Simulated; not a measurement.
# Valence photoemission of BaS: which shell makes which peak

BaS (space group Fm3̄m, No. 225), a = 6.388 Å. Computed with PBEsol (a plane-wave cutoff of 420 eV and 8 × 8 × 8 k-points); the density of states was taken on 14 × 14 × 14 k-points. Each shell's density of states is weighted with its atomic cross section and its angular factor (linearly polarised light, analyser at 10°) and broadened (Gaussian of 0.1 eV, Lorentzian of 0.05 eV growing by 0.03 eV per eV of depth).

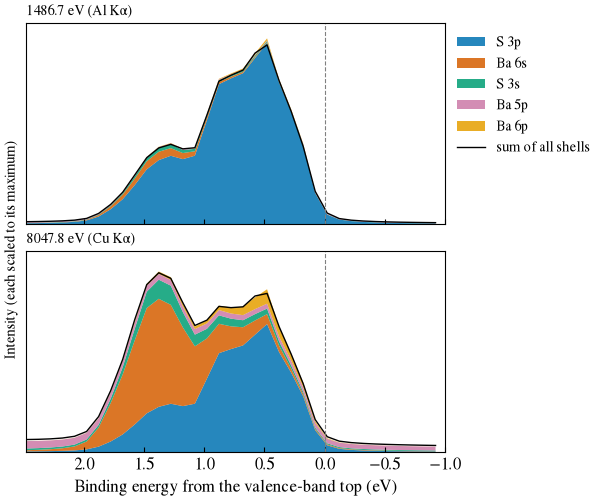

At 1486.7 eV the plotted intensity is almost purely S 3p (92 %). At 8047.8 eV the plotted intensity is a mix of S 3p (48 %) and Ba 6s (33 %). The share of Ba 6s grows the most on going to the higher photon energy. Between 1486.7 and 8047.8 eV the cross section per electron falls by a factor of 300 for S 3p and of 25 for Ba 6s. Other strong lines lie outside the plot: S 3s at 9.5 eV, Ba 5p at 11.1 eV and Ba 5s at 25.9 eV. Spin–orbit coupling, left out here, splits the Ba 5p line. With the lifetime broadening chosen here, their tails reach into the plot and count in the shares.

Measured spectra hold satellites and a background too, and their peaks are shifted by self-energy effects. Spin–orbit coupling is left out; it splits the Ba 5p level in two, over 1 eV apart.

Run time: 2.1 s on 4 threads of Intel Xeon at 2.60GHz (Ice Lake), shared host (SCF, bands and DOS, PBEsol, BaS, 2 atoms, k-mesh 8×8×8, cutoff 420 eV, dense mesh 14×14×14).
